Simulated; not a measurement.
# V_S(1) in SrAl₂S₄: formation energy and charge states

An S vacancy (V_S(1)) in SrAl₂S₄ (Cccm), in a supercell of 56 atoms. The total energies were computed with LDA, at geometries from PBEsol. The number in brackets tells inequivalent sites apart, in the order of the run's input. Formation energies are given with chemical potentials of the pure elements. For S this is the S-rich limit, where the defect costs the most; other conditions shift all charge states alike. The solid line is the lowest formation energy, dotted lines continue each charge state, and the slope is the charge.

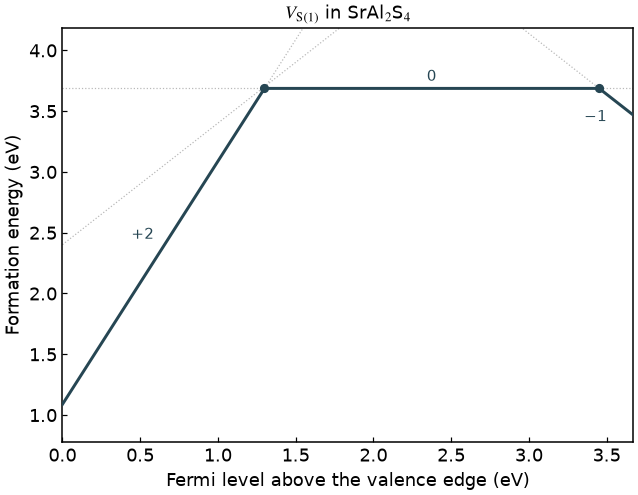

As the Fermi level rises through the gap, the lowest state goes +2 → 0 → −1. The transition levels are ε(+2/0) = 1.30 eV and ε(0/−1) = 3.45 eV above the valence edge. +1 is never the lowest state: the defect goes from +2 straight to 0, which is called negative-U behaviour.

| charge state | formation energy at the valence edge (eV) | at the conduction edge (eV) |
| --- | --- | --- |
| +2 | 1.09 | 8.43 |
| +1 | 2.40 | 6.07 |
| 0 | 3.69 | 3.69 |
| −1 | 7.14 | 3.47 |

Charge states from +2 to −1 were run. The corrections for finite cell size reach 0.43 eV. LDA gives a gap of 3.67 eV, probably less than the measured one, and it can misplace deep levels by an eV or more. The host's structure is taken as given; whether SrAl₂S₄ has it at room conditions isn't tested.

Measured cost of this study's runs, whether or not they are used above, all on 4 threads of Arm Neoverse V1, shared host:

| run | level | formula | atoms | charge | k-mesh | cutoff | wall time |
| --- | --- | --- | --- | --- | --- | --- | --- |
| SCF | LDA, spin-polarised | Sr8Al16S31 | 55 | -1 | 1×1×1 | 420 eV | 45 s |
| SCF | LDA | Sr8Al16S31 | 55 | 0 | 1×1×1 | 420 eV | 19 s |
| SCF | LDA, spin-polarised | Sr8Al16S31 | 55 | +1 | 1×1×1 | 420 eV | 43 s |
| SCF | LDA | Sr8Al16S31 | 55 | +2 | 1×1×1 | 420 eV | 17 s |
| SCF | LDA | SrAl2S4 | 28 | 0 | 1×1×2 | 420 eV | 6.9 s |
| SCF and bands | LDA | SrAl2S4 | 14 | 0 | 6×6×3 | 420 eV | 2 min |
| place-levels (post-processing) | LDA | Sr8Al16S31 | 55 | 0 | – | – | 0.26 s |

Each time is that of one step. Some steps read the files of earlier runs, which need not all be listed here.
